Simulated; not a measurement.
## LuBi (Fm-3m): coupling and resistivity by level of theory

Aim: compare λ and ρ(T) of LuBi (Fm-3m) across functionals, potentials and cells.

Main program and level: unnamed code; DFT PBEsol, scalar-relativistic, plane waves, PAW; PAW set soft_1, in the first sound run; inputs show where later runs differ.

### 1. Starting point

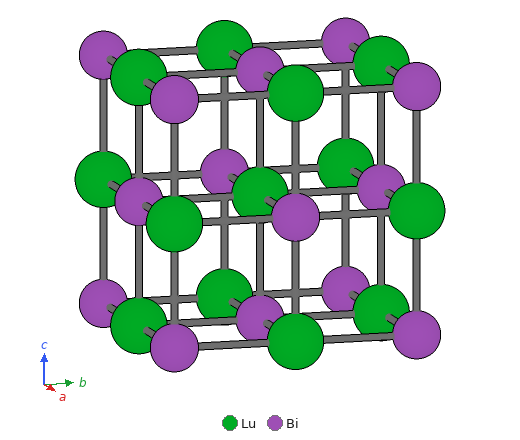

The starting structure, seen slightly off an axis (lutetium green, bismuth purple). This picture shows the conventional cell, with its axes. Some periodic images of atoms are drawn too.

As a file:

```cif
data_structure
_symmetry_space_group_name_H-M 'P 1'
_symmetry_Int_Tables_number 1
_cell_length_a 4.3868
_cell_length_b 4.3868
_cell_length_c 4.3868
_cell_angle_alpha 60.000
_cell_angle_beta 60.000
_cell_angle_gamma 60.000
_cell_volume 59.70
loop_
_atom_site_label
_atom_site_type_symbol
_atom_site_fract_x
_atom_site_fract_y
_atom_site_fract_z
_atom_site_occupancy
Lu1 Lu 0.50000 0.50000 0.50000 1
Bi2 Bi 0.00000 0.00000 0.00000 1
```

### 2. Relaxation

Lattice constant and positions set the bands and the force constants, so the cell is relaxed first.

Input file input.yaml:

```yaml
crystal:
  lattice:
    - [0.0, 3.1019669897, 3.1019669897]
    - [3.1019669897, 0.0, 3.1019669897]
    - [3.1019669897, 3.1019669897, 0.0]
  atoms:
    - { symbol: Lu, position: [0.5, 0.5, 0.5] }
    - { symbol: Bi, position: [0.0, 0.0, 0.0] }
kpoints:
  mp_grid: { grid: [8, 8, 8] }
hamiltonian:
  xc: pbesol
  pseudopotentials: { kind: paw, paw: { folder: soft_1 }, xc_functional: pbe }
scf:
  occupations: { method: gaussian, width: 0.1 }
output:
  forces: true
  stress: true
  eigenvalues: true
relax:
  adjacent_minimum: "off"
  f_tol: 0.005
  max_steps: 80
  cell: { stress_tol: 0.05 }
```

Started as:

```console
dft run input.yaml --threads 16 --pin off --max-ram 92160MiB --backend cuda --events-out ev --progress --plain --runs-dir out --max-vram 78GiB
```

Numbers of over 12 decimals in the logs are rounded to 6 here.

Log:

```text
[the first part of the log is left out]
  E_xc         = -356.405749
  E_vxc        = -382.983790  (∫ρ·V_xc dr)
  E_paw        = -17812.993686  (= ΣΔE_a)
  E_vpaw       = -24.651789  (= ΣTr[D̂ρ^β])
  E_aug_tail   = 0.000172  (compensation charges beyond the density's cutoff)
  E_ewald      = -5532.857656
  E_core_change = 1.281679  (= ΣΔE_core)
  E_smearing   = -0.002838  (= −TS)
  E_closure    = 0.000000  (closes the sum)
  Σ components = -26858.077524   (vs F -26858.077524, Δ=0.00e0)
--- Forces (eV/Å), atoms counted from 1 ---
  atom   1  Lu     0.00000000    -0.00000000    -0.00000000
  atom   2  Bi    -0.00000000    -0.00000000     0.00000000
  max |Σ_I F_I| component: 1.58e-28 eV/Å
--- Stress (GPa, compression-positive) ---
       -0.006769      -0.000000      -0.000000
       -0.000000      -0.006769      -0.000000
       -0.000000      -0.000000      -0.006769
  P = ⅓ Tr σ = -0.0068 GPa (-0.068 kbar)
--- Band table (eV; the first three rows and the last of 29) ---
  k-point 0: bands = ["-43.6905", "-14.3302", "-14.3302", "-14.3302", "-9.0203", "-9.0203", "-8.9549", "-8.9549", "-8.9549", "1.2914", "7.5547", "7.5547", "7.5547", "7.5637", "7.5916", "7.5916", "7.5916", "14.0765", "14.0765", "14.0765", "14.2514", "14.2514", "14.2514", "15.1112"]
  k-point 1: bands = ["-43.6904", "-14.3391", "-14.3336", "-14.3336", "-9.0140", "-9.0140", "-8.9534", "-8.9527", "-8.9527", "1.4482", "7.5533", "7.5592", "7.5592", "7.5655", "7.5894", "7.5894", "7.5917", "12.1434", "13.0707", "13.0707", "14.4878", "14.5423", "14.5423", "16.2392"]
  k-point 2: bands = ["-43.6900", "-14.3605", "-14.3419", "-14.3419", "-8.9986", "-8.9986", "-8.9499", "-8.9474", "-8.9474", "1.8729", "7.5523", "7.5699", "7.5708", "7.5708", "7.5844", "7.5844", "7.5921", "10.1677", "12.0803", "12.0803", "14.6091", "15.0132", "15.0132", "17.8902"]
  k-point 28: bands = ["-43.6893", "-14.3631", "-14.3631", "-14.3630", "-9.0187", "-8.9858", "-8.9454", "-8.9454", "-8.9292", "2.6600", "7.5658", "7.5734", "7.5734", "7.5810", "7.5815", "7.5815", "7.5978", "10.2697", "10.2697", "10.3288", "15.4037", "15.4883", "15.4883", "16.7804"]
--- Relaxed structure (4 steps of the walk, 4 accepted, 1 SCFs on fresh bases) ---
  F+E_penalty+E_count = -26858.07752361 eV   max|allowed force component| = 2.524e-28 eV/Å   (the final SCF, on the basis selected at the relaxed cell)
  cell:  # Å, volume = 57.7225 Å³
    - [0, 3.067409, 3.067409]
    - [3.067409, 0, 3.067409]
    - [3.067409, 3.067409, 0]
  atoms:
    - { symbol: Lu, position: [0.500000, 0.500000, 0.500000] }
    - { symbol: Bi, position: [0, 0, 0] }
```

Wall time 4 s (1 × NVIDIA GB200 with 16 threads of Arm Neoverse V2, shared host); peak memory 1.1 GiB; 6.3 s of CPU time.

The steps of the relaxation:

| step | energy less that of the first step (eV) | largest force component (eV/Å) | pressure (GPa) | volume (Å³) |
| --- | --- | --- | --- | --- |
| 1 | 0.0000 | 0.0000 | -1.92 | 59.70 |
| 2 | -0.0074 | 0.0000 | 1.41 | 56.46 |
| 3 | -0.0125 | 0.0000 | -0.07 | 57.79 |
| 4 | -0.0126 | 0.0000 | 0.00 | 57.72 |
| 5 | -0.0122 | 0.0000 | -0.01 | 57.72 |

The log counts 1 steps on a newly chosen plane-wave basis, not all of them marked here; energy and pressure can jump at such steps.

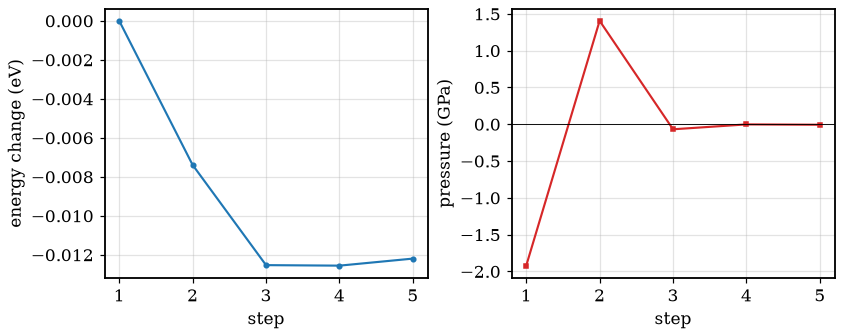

Energy and pressure along the relaxation.

| conventional cell, symmetrised | before | after | change |
| --- | --- | --- | --- |
| a (Å) | 6.204 | 6.135 | -1.1 % |
| b (Å) | 6.204 | 6.135 | -1.1 % |
| c (Å) | 6.204 | 6.135 | -1.1 % |
| volume (Å³/atom) | 29.85 | 28.86 | -3.3 % |

Final coordinates:

```
Lu Bi
1.0
     0.00000    3.06741    3.06741
     3.06741    0.00000    3.06741
     3.06741    3.06741    0.00000
Lu Bi
1 1
Direct
  0.50000 0.50000 0.50000
  0.00000 0.00000 0.00000
```

Numbers from this step:

```
pressure          : -0.006769 GPa
volume per atom   : 28.86 Å³/atom
metallic on mesh  : yes
gap on the k-mesh : 0 eV
```

The largest force is now zero by symmetry and the largest stress component 0.0068 GPa.

### 3. Tight relaxation (LDA, PAW)

The cell is relaxed at this level, with tight thresholds.

This step: DFT LDA, scalar-relativistic, plane waves, PAW; PAW set soft_1.

Input file input.yaml:

```yaml
crystal:
  lattice:
    - [0.0, 3.0674092755, 3.0674092755]
    - [3.0674092755, 0.0, 3.0674092755]
    - [3.0674092755, 3.0674092755, 0.0]
  atoms:
    - { symbol: Lu, position: [0.5, 0.5, 0.5] }
    - { symbol: Bi, position: [0.0, 0.0, 0.0] }
kpoints:
  mp_grid: { grid: [8, 8, 8] }
hamiltonian:
  xc: lda
  pseudopotentials: { kind: paw, paw: { folder: soft_1 }, xc_functional: pbe }
scf:
  occupations: { method: methfessel_paxton, width: 0.2 }
output:
  forces: true
  stress: true
  eigenvalues: true
relax:
  adjacent_minimum: "off"
  f_tol: 0.001
  max_steps: 60
  cell: { stress_tol: 0.01 }
```

Log:

```text
[the first part of the log is left out]
  E_xc         = -357.269888
  E_vxc        = -384.715158  (∫ρ·V_xc dr)
  E_paw        = -17537.099010  (= ΣΔE_a)
  E_vpaw       = -31.904801  (= ΣTr[D̂ρ^β])
  E_aug_tail   = 0.000208  (compensation charges beyond the density's cutoff)
  E_ewald      = -5598.761989
  E_core_change = 2.313449  (= ΣΔE_core)
  E_smearing   = -0.003217  (= −TS)
  E_closure    = 0.000000  (closes the sum)
  Σ components = -26582.895938   (vs F -26582.895938, Δ=0.00e0)
[...]
--- Stress (GPa, compression-positive) ---
       -0.009256      -0.000000      -0.000000
       -0.000000      -0.009256      -0.000000
       -0.000000       0.000000      -0.009256
  P = ⅓ Tr σ = -0.0093 GPa (-0.093 kbar)
--- Band table (eV; the first three rows and the last of 29) ---
[...]
--- Relaxed structure (4 steps of the walk, 4 accepted, 1 SCFs on fresh bases) ---
[...]
cell:  # Å, volume = 55.7080 Å³
    - [0, 3.031302, 3.031302]
    - [3.031302, 0, 3.031302]
    - [3.031302, 3.031302, 0]
  atoms:
    - { symbol: Lu, position: [0.500000, 0.500000, 0.500000] }
    - { symbol: Bi, position: [0, 0, 0] }
```

Elapsed: 3.4 s, on 1 × NVIDIA GB200 with 16 threads; peak memory 1.1 GiB.

Relaxation path:

| step | energy less that of the first step (eV) | largest force component (eV/Å) | pressure (GPa) | volume (Å³) |
| --- | --- | --- | --- | --- |
| 1 | 0.0000 | 0.0000 | -2.18 | 57.72 |
| 2 | -0.0064 | 0.0000 | 1.88 | 54.22 |
| 3 | -0.0145 | 0.0000 | -0.10 | 55.79 |
| 4 | -0.0145 | 0.0000 | 0.00 | 55.71 |
| 5 | -0.0142 | 0.0000 | -0.01 | 55.71 |

The log counts 1 steps on a newly chosen plane-wave basis, not all of them marked here; energy and pressure can jump at such steps.

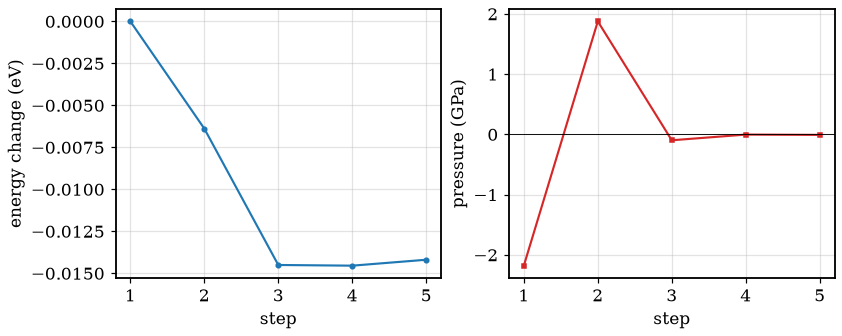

Energy and pressure along the relaxation.

| conventional cell, symmetrised | before | after | change |
| --- | --- | --- | --- |
| a (Å) | 6.135 | 6.063 | -1.2 % |
| b (Å) | 6.135 | 6.063 | -1.2 % |
| c (Å) | 6.135 | 6.063 | -1.2 % |
| volume (Å³/atom) | 28.86 | 27.85 | -3.5 % |

The relaxed structure:

```xyz
2
Lattice="0.0000 3.0313 3.0313 3.0313 0.0000 3.0313 3.0313 3.0313 0.0000" Properties=species:S:1:pos:R:3 pbc="T T T"
Lu    3.0313    3.0313    3.0313
Bi    0.0000    0.0000    0.0000
```

Numbers from this step:

```yaml
pressure: -0.009256 GPa
volume_per_atom: 27.85 Å³/atom
```

The largest force is now zero by symmetry and the largest stress component 0.0093 GPa, small enough for phonons.

[end of part 1 of 4]

[Logs are printed without paths, hosts, clocks, repeated set-up lines and the standing remarks that a program may print on its own settings, such as how far it seeks lower states.]

[Hosts, paths, dates, database ids (printed as entryN), source tags and the programs' standing remarks are cut or masked in the printed files.]
